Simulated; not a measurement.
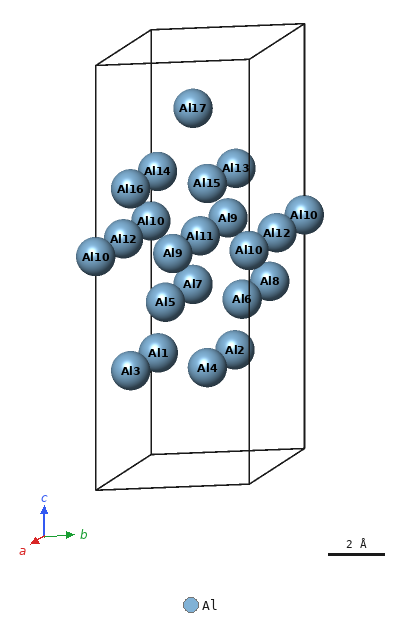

**Figure 1.** The structure as given in the input (spheres-only view of the cell of the calculation, with the vacuum cut short, seen slightly off an axis; atoms are numbered from 1 in the order of the input). An atom can appear more than once, as a periodic image.

# Run report: Al, single-point calculation

The run: single-point calculation of Al (slab, 17 atoms in the cell). Method and program: DFT, PBE, dispersion d3bj, plane waves, PAW, no spin polarisation.

The structure derives from an entry of the Crystallography Open Database. Figures and captions count atoms from 1; the log counts them from 0 in places.

## Input
```yaml
crystal:
  lattice:
    - [5.6324246408, 0.0, 0.0]
    - [-2.8162123204, 4.8778228238, 0.0]
    - [0.0, 0.0, 25.8982831923]
  atoms:
    - { symbol: Al, position: [0.3333333333, 0.1666666667, 0.3282070837] }
    - { symbol: Al, position: [0.3333333333, 0.6666666667, 0.3282070837] }
    - { symbol: Al, position: [0.8333333333, 0.1666666667, 0.3282070837] }
    - { symbol: Al, position: [0.8333333333, 0.6666666667, 0.3282070837] }
    - { symbol: Al, position: [0.6666666667, 0.3333333333, 0.4169939626] }
    - { symbol: Al, position: [0.6666666667, 0.8333333333, 0.4169939626] }
    - { symbol: Al, position: [0.1666666667, 0.3333333333, 0.4169939626] }
    - { symbol: Al, position: [0.1666666667, 0.8333333333, 0.4169939626] }
    - { symbol: Al, position: [-0.0010518155, 0.5007958547, 0.5029666481] }
    - { symbol: Al, position: [-0.0010514054, -0.0018474687, 0.5029665763] }
    - { symbol: Al, position: [0.5016769411, 0.5008381854, 0.5029555496] }
    - { symbol: Al, position: [0.4999558594, -2.23608e-05, 0.5029166866] }
    - { symbol: Al, position: [0.336618656, 0.6737723349, 0.5903394216] }
    - { symbol: Al, position: [0.3366176098, 0.1628430967, 0.5903395733] }
    - { symbol: Al, position: [0.8328575233, 0.6664264306, 0.5940281355] }
    - { symbol: Al, position: [0.8264726533, 0.1632341216, 0.5904489205] }
    - { symbol: Al, position: [0.168098905, 0.334049729, 0.6712626435] }
basis:
  ecutwfc: 420
kpoints:
  mp_grid: { grid: [6, 6, 1] }
hamiltonian:
  xc: pbe
  dispersion: d3bj
scf:
  occupations: { method: fermi_dirac, width: 0.05 }
output:
  forces: true
  eigenvalues: true
efield:
  axis: 3
  dipole_correction: true
  ramp_width: 0.04
```

Run as:
```bash
dft run input.yaml --threads 4 --pin off --max-ram 10240MiB --backend cpu --events-out ev --progress --plain --runs-dir out
```

## Output
```
Warning: the atoms were moved onto the symmetric positions of the space group found under crystal.symmetry.tolerance 1.0e-5 (fractional; no operation is sought that the atoms, as they stand in a round, miss by more than twice it, and no atom is moved by as much as it), and the run uses the moved positions. Before a round's move an operation carried an atom to 2.13e-5 Å from where it should land, the largest such distance. Atom 14 (counting from 0) moved farthest, by 1.31e-5 Å; the longest move in fractions of the cell, of whichever atom, is 0.23 of the tolerance, in 1 round. To run the atoms as typed, lower crystal.symmetry.tolerance until the operations that they miss are no longer found, or set crystal.symmetry.detect: false (a key that needs symmetry detection or time reversal refuses this as the deck is read). The positions used, in the order of the run's atom list: position: [0.3333333333, 0.16666666665, 0.3282070837]; position: [0.3333333333, 0.6666666666499999, 0.3282070837]; position: [0.8333333333, 0.16666666664999996, 0.3282070837]; position: [0.8333333333, 0.6666666666500001, 0.3282070837]; position: [0.6666666667, 0.3333333333499999, 0.4169939626]; position: [0.6666666667, 0.8333333333499999, 0.4169939626]; position: [0.1666666667, 0.33333333335, 0.4169939626]; position: [0.1666666667, 0.8333333333499999, 0.4169939626]; position: [-0.0010516104500000205, 0.500795959, 0.5029666122]; position: [-0.0010516104499999795, -0.0018475694500000167, 0.5029666122]; position: [0.5016769411, 0.50083847055, 0.5029555496]; position: [0.4999558594, -2.207030000006311e-5, 0.5029166866]; position: [0.3366181329, 0.673773424, 0.59033949745]; position: [0.3366181329, 0.1628447089, 0.59033949745]; position: [0.8328575233, 0.66642876165, 0.5940281355]; position: [0.8264726533, 0.16323632664999996, 0.5904489205]; position: [0.168098905, 0.33404945249999995, 0.6712626435]; The lattice was moved too: crystal.lattice keeps the space group found at crystal.symmetry.tolerance 1.0e-5 only nearly: the operation that it misses by the most changes a squared length by the fraction 1.22e-11. The run uses the lattice that is a stretch of the typed one, with no rotation, onto the one that keeps every operation to a double's rounding (on a very oblique basis the stretch itself rounds by more); the deck's lattice vector that moved farthest moved by 1.71e-11 Å. To run the lattice as typed, set crystal.symmetry.detect: false, as for the atoms. crystal.lattice made exact, in Å and degrees: [[5.632424640785173, 8.560453637395982e-12, 0.0], [-2.8162123203851728, 4.87782282380856, 0.0], [0.0, 0.0, 25.8982831923]]. Pasted over the deck's crystal.lattice, beside positions in fractional coordinates, it runs the same cell (given as lengths and angles, that cell in the form's own orientation, a rigid turn of the misfit's size from the one run here, for which a checkpoint.post_process_only pass over this run's state can be refused: where this run relaxes nothing, give such a pass this deck's own crystal.lattice, as typed; behind a relaxation, as crystal.lattice, the state's own cell, identity.cell in its checkpoint.json), and a matrix so pasted ends this notice, except on a very skew basis of the lattice, where the rounding of the pasted numbers themselves can read as a misfit: the cell is then moved again, and that move is told again. The lattice as run is in this notice's lattice.as_run_ang field (Run.prep()["deck_notices"] in Python, the deck_notice line of an events file, deck_notices of dft run --dry-run=json, or deck_notices in record.json in the deck's checkpoint.write directory).
Engine: dft, x86_64-unknown-linux-gnu
Pseudopotentials: kind: paw
Pseudopotential: Al, paw, valence charge 3, recommended cutoff 420 eV (normal), Al.paw
Functional definition: PBE
  parameter kappa = 0.804
  parameter beta = 0.06672455060314922
  exchange = pbe_x(kappa = kappa, mu = beta*pi^2/3)
  correlation = pbe_c(beta = beta)
Crystal: 17 atoms, lattice volume = 711.529 Å³
Basis set: ecut = 420 eV, 13899 PW (Γ), exchange–correlation on 80×80×360 points (8 copies of the dense FFT grid, shifted against one another)
Bands: 43, of which v1, the nominal top of the filled ones, is band 26 counted from 1 (25 counted from 0)
Symmetry: 2 space group operations
Space group: Cm (ITA 8), of the structure as read, at distance tolerance 8.9e-5 Å
k-points: 13 of 36 (time reversal used)
Non-local potential: Al, projectors of the file, l = 0: 2, l = 1: 2, l = 2: 1
PAW form: soft (Blöchl's): semilocal exchange-correlation on the pseudo side does not see the compensation charge
PAW one-centre angular grid: Al, 110 points (default); XC on 64 Gauss nodes
Initial density: superposition of atomic densities (neutral atoms: chi_scale 0, normalization atom), corrected by the library's trained network
Initial wavefunctions: pseudopotential atomic-orbital guess
Functional: x = pbe(κ = 0.804, μ = 0.2195149727645171), c = pbe(β = 0.06672455060314922)
SCF iter   1: F=—  HF=-9138.207504 eV  |F-HF|=—  |Δ(HF+E_count)|=         —  Δρ=2.33e-3  dr2=5.55e-1  ethr=1.77e-3  p=-0.056 e·Å  D=-1.42e-2 V/Å  ΔV_dip=0.37 eV  dr2_dipole=6.16e-3  V_vac-E_F(+/−)=4.34/3.97 eV  ⟨swp⟩=9.6  Hψ=3420  notcnv=0  defer=30
efield: sawtooth ramp at fractional position 0.9797 (placed from the atoms, in the widest stretch of the axis that holds none; the zero of the levels goes with the place), width 0.0400; the density the first Hamiltonian is built on has a dipole p = -0.056 e·Å; the dipole correction subtracts the counter field D = -1.42e-2 V/Å, which shifts the + side's vacuum level by +0.37 eV against the − side's; the planar-averaged density in the ramp window peaks in size at 1.3e-5 e/Å³
preconditioner: auto → LDOS  [metal: Δε(μ)=0.044 eV  Ē_g=6.447 eV  σ=0.050 eV  W_gap=0.21  n_scr=68 (ndim 8)  ℏωp=9.9 eV  f_vac=0.499  D(μ)=8.21/eV (n_scr^D=40)  β→1.0]
SCF iter   2: F=—  HF=-9138.162760 eV  |F-HF|=—  |Δ(HF+E_count)|=   4.47e-2  Δρ=9.20e-4  dr2=1.34e-2  ethr=1.09e-3  p=-0.029 e·Å  D=-7.28e-3 V/Å  ΔV_dip=0.19 eV  dr2_dipole=3.09e-3  V_vac-E_F(+/−)=4.08/3.89 eV  ⟨swp⟩=3.1  Hψ=744  notcnv=0  defer=56
SCF iter   3: F=—  HF=-9138.163856 eV  |F-HF|=—  |Δ(HF+E_count)|=   1.10e-3  Δρ=2.54e-4  dr2=2.96e-3  ethr=2.62e-5  p=-0.036 e·Å  D=-9.13e-3 V/Å  ΔV_dip=0.24 eV  dr2_dipole=5.55e-5  V_vac-E_F(+/−)=4.11/3.87 eV  ⟨swp⟩=2.8  Hψ=1094  notcnv=0  defer=60
SCF iter   4: F=—  HF=-9138.163641 eV  |F-HF|=—  |Δ(HF+E_count)|=   2.15e-4  Δρ=6.55e-5  dr2=3.31e-4  ethr=5.80e-6  p=-0.037 e·Å  D=-9.29e-3 V/Å  ΔV_dip=0.24 eV  dr2_dipole=2.58e-5  V_vac-E_F(+/−)=4.09/3.85 eV  ⟨swp⟩=2.4  Hψ=743  notcnv=0  defer=60
SCF iter   5: F=—  HF=-9138.163629 eV  |F-HF|=—  |Δ(HF+E_count)|=   1.21e-5  Δρ=1.89e-5  dr2=1.55e-5  ethr=6.49e-7  p=-0.037 e·Å  D=-9.47e-3 V/Å  ΔV_dip=0.25 eV  dr2_dipole=7.40e-6  V_vac-E_F(+/−)=4.09/3.84 eV  ⟨swp⟩=2.5  Hψ=809  notcnv=0  defer=60
SCF iter   6: F=—  HF=-9138.163745 eV  |F-HF|=—  |Δ(HF+E_count)|=   1.16e-4  Δρ=5.60e-6  dr2=1.56e-6  ethr=3.04e-8  p=-0.038 e·Å  D=-9.62e-3 V/Å  ΔV_dip=0.25 eV  dr2_dipole=3.96e-7  V_vac-E_F(+/−)=4.09/3.84 eV  ⟨swp⟩=2.8  Hψ=924  notcnv=0  defer=60
SCF iter   7: F=-9138.163745 eV  HF=-9138.163745 eV  |F-HF|=5.53e-8  |Δ(HF+E_count)|=   8.66e-8  Δρ=2.00e-6  dr2=9.06e-8  ethr=1.96e-10  p=-0.038 e·Å  D=-9.69e-3 V/Å  ΔV_dip=0.25 eV  dr2_dipole=5.89e-9  V_vac-E_F(+/−)=4.09/3.84 eV  ⟨swp⟩=26.0  Hψ=4318  notcnv=0
SCF 1 converged in 7 iterations: F = -9138.163745 eV  dr2 = 9.06e-8
  greatest PAW one-centre occupation: 0.545 electrons in one spin orbital (limit 2), on the Al atom at site 16 (counted from 0), in its partial waves of l = 0
```

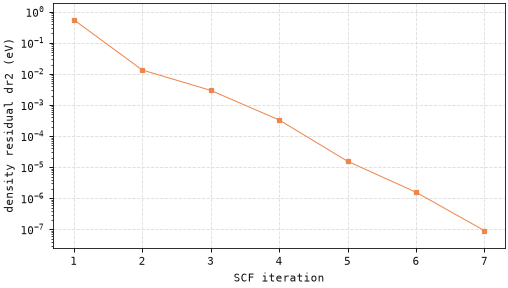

**Figure 2.** Convergence of the self-consistent field: density residual dr2 against the SCF iteration. The residual falls at every step.

```
SCF converged after 7 iterations
Free energy (F): -9138.163745 eV
Harris-Foulkes:  -9138.163745 eV  (|F-HF|=5.53e-8)
Internal energy: -9138.089431 eV  (E = F + TS)
E sigma→0 (E₀):  -9138.126588 eV
Entropy (-TS):   -0.074314 eV (-4.371 meV/atom)
Fermi energy:    0.753401 eV
Dipole field:    D = -0.009740 V/Å  (p = -0.038300 e·Å, saw-weighted, corrected)
Work function:   Φ+ = 4.0884 eV   Φ− = 3.8361 eV
Levels:          The Fermi level and band energies are counted from a zero that moves with the ramp; work functions are not
--- Per-component energies (eV) ---
  E_band       = -180.682481
  E_kinetic    = 383.314259
  E_local      = -14131.335917  (includes V_loc(G=0)·N_el)
  E_nonlocal   = 180.246223
  E_hartree    = 6968.363775
  E_xc         = -671.052056
  E_vxc        = -485.969222  (∫ρ·V_xc dr)
  E_paw        = -7945.860323  (= ΣΔE_a)
  E_vpaw       = -63.297181  (= ΣTr[D̂ρ^β])
  E_aug_tail   = -0.000035  (compensation charges beyond the density's cutoff)
  E_efield     = 0.000187  (sawtooth field / dipole correction)
  E_vefield    = -0.352631  (∫n·V_field dr)
  E_ewald      = 6082.796597
  E_disp       = -4.562141  (pairwise vdW)
  E_smearing   = -0.074314  (= −TS)
  E_closure    = 0.000000  (closes the sum)
  Σ components = -9138.163745   (vs F -9138.163745, Δ=0.00e0)
--- Forces (eV/Å), atoms counted from 1 ---
  atom   1  Al    -0.07433454     0.04353237     0.00235572
  atom   2  Al     0.00053287    -0.08614178     0.00235572
  atom   3  Al     0.07413596     0.04280242     0.00278629
  atom   4  Al    -0.00056159    -0.00032424     0.04608094
  atom   5  Al    -0.00070871    -0.03458518    -0.00251904
  atom   6  Al    -0.03030600     0.01667883    -0.00251904
  atom   7  Al     0.00014297     0.00008254    -0.09013742
  atom   8  Al     0.03002853     0.01733698    -0.00115471
  atom   9  Al    -0.00030402     0.00046157     0.00348917
  atom  10  Al     0.00024772    -0.00049408     0.00348917
  atom  11  Al    -0.00020110    -0.00011610     0.00305434
  atom  12  Al     0.00034914     0.00020158     0.00300576
  atom  13  Al     0.00151241    -0.00164106     0.00749330
  atom  14  Al    -0.00066499     0.00213031     0.00749330
  atom  15  Al     0.00070070     0.00040455     0.00937153
  atom  16  Al     0.00100909     0.00058260     0.00739381
  atom  17  Al    -0.00158165    -0.00091316    -0.00203895
  max |Σ_I F_I| component: 3.20e-6 eV/Å
--- Band table (eV; the first three rows and the last of 13) ---
  k-point 0: bands = ["-10.4488", "-9.3432", "-7.7848", "-5.7034", "-4.4300", "-4.4297", "-4.4247", "-4.4018", "-4.3528", "-4.3528", "-3.8480", "-3.3495", "-3.3488", "-3.3050", "-3.2926", "-3.2917", "-3.2029", "-2.1841", "-1.9625", "-1.9625", "-1.5590", "-1.4266", "-1.4253", "-1.1489", "0.1299", "0.1319", "0.5033", "0.7313", "0.7844", "0.8048", "0.8052", "2.1727", "2.1736", "2.4803", "2.9298", "2.9957", "2.9975", "3.1457", "4.3361", "4.4677", "4.4686", "4.7498", "5.1722"]
  k-point 1: bands = ["-10.2767", "-9.1725", "-7.6183", "-6.2160", "-5.5904", "-5.2117", "-5.2037", "-5.0995", "-4.2191", "-4.1239", "-3.7435", "-3.3663", "-3.2538", "-3.2206", "-2.6815", "-2.6525", "-2.3285", "-2.1467", "-2.0592", "-1.6442", "-1.2711", "-0.8444", "-0.6339", "-0.5556", "-0.2663", "-0.0748", "0.3627", "0.7870", "0.9859", "1.3349", "1.5926", "1.9318", "1.9873", "2.5006", "3.1749", "3.4570", "3.4587", "3.7617", "4.1431", "4.3254", "4.5014", "4.7648", "4.7737"]
  k-point 2: bands = ["-9.7618", "-8.6626", "-7.7227", "-7.1266", "-6.6321", "-5.7300", "-5.7076", "-5.2975", "-4.8792", "-4.6104", "-4.6031", "-3.4886", "-3.0821", "-2.8992", "-2.5812", "-1.8565", "-1.8344", "-1.4017", "-1.0232", "-0.8928", "-0.4591", "-0.4149", "-0.2751", "0.1993", "0.7114", "0.7703", "1.0558", "1.2745", "1.3259", "1.4845", "1.9919", "2.0337", "2.2437", "2.7376", "2.8417", "2.9539", "3.3371", "3.3578", "3.6887", "4.1577", "4.2798", "4.5820", "4.8735"]
  k-point 12: bands = ["-8.9190", "-8.8974", "-7.8535", "-7.7797", "-6.4068", "-6.1675", "-5.8758", "-5.8737", "-4.9158", "-4.7742", "-4.4042", "-3.8513", "-3.2868", "-3.2345", "-2.4106", "-1.6014", "-1.2203", "-1.0907", "-0.4622", "-0.1173", "-0.1157", "0.1163", "0.1322", "0.7449", "0.8260", "1.0304", "1.0433", "1.2970", "1.3858", "1.6034", "1.7218", "2.2985", "2.4553", "2.5808", "3.0233", "3.0324", "3.1391", "3.4706", "3.8538", "4.0534", "4.0854", "4.3600", "4.4666"]
```

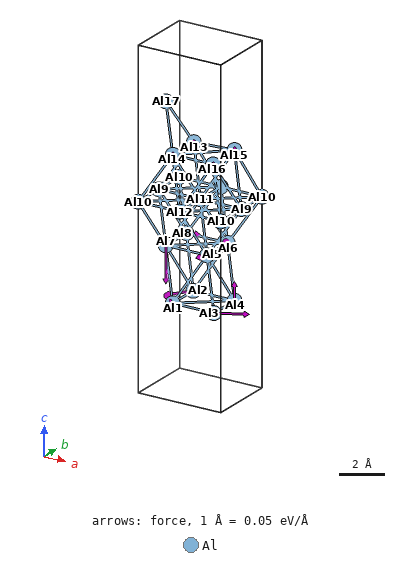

**Figure 3.** Forces on the atoms as pink arrows (ball-and-stick view of the cell of the calculation, with the vacuum cut short, seen slightly off an axis; atoms are numbered from 1 in the order of the input); the smallest are left out. The largest act on Al1, Al2, Al3, Al7 (0.09 eV/Å); Al4 (0.05 eV/Å); Al5, Al6, Al8 (0.03 eV/Å). The geometry is not a stationary point of this energy.

## Summary

```json
{"quantity": "outcome", "value": "converged"}
{"quantity": "electrons treated", "value": "51"}
{"quantity": "free energy", "value": "−9138.1637 eV"}
{"quantity": "Fermi energy", "value": "0.753 eV"}
{"quantity": "gap on the k-point mesh", "value": "none (metallic)"}
{"quantity": "largest force (length of the vector)", "value": "0.090 eV/Å"}
{"quantity": "hardware", "value": "4 threads of AMD EPYC (Zen 3), 32 GiB of memory available, shared host"}
{"quantity": "wall time", "value": "7.2 s (CPU time 27 s)"}
{"quantity": "peak memory", "value": "1.2 GiB"}
```

## Notes

Settings chosen away from the usual ones: scf.occupations.method set to fermi_dirac (from gaussian); scf.occupations.width set to 0.05 (from 0.1). The program warns: the structure was made exactly symmetric.
